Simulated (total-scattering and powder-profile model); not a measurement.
# LiTiCrO₄: the same powder, randomly packed and textured

LiTiCrO₄, orthorhombic, space group Pmc2₁ (No. 26), with a = 2.985 Å, b = 5.057 Å and c = 9.648 Å (computed by DFT). The lines were simulated for Cu Kα₁ and Kα₂ radiation, once for crystallites that point in all directions alike and once for a sample with a preferred orientation. Lines that stand closer than their width are drawn as one, and each pattern is scaled to its own strongest.

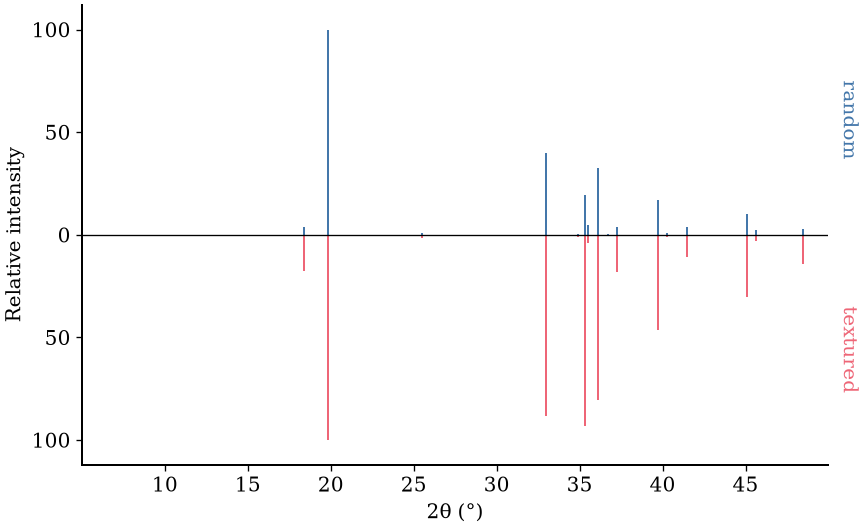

(102) at 35.3° changes most, from 19 % to 93 % of the strongest peak. The texture follows the March–Dollase function with parameter 1.5, over 1: crystallites lie mostly with (010) planes standing on the sample's surface, as needles do, and reflections of planes near to (010) lose. All lines stay in place. Only the intensities mislead, for instance when they are used to find atomic positions or phase fractions. The structure is taken as given: this run doesn't tell whether it is the form that the compound takes at room conditions.
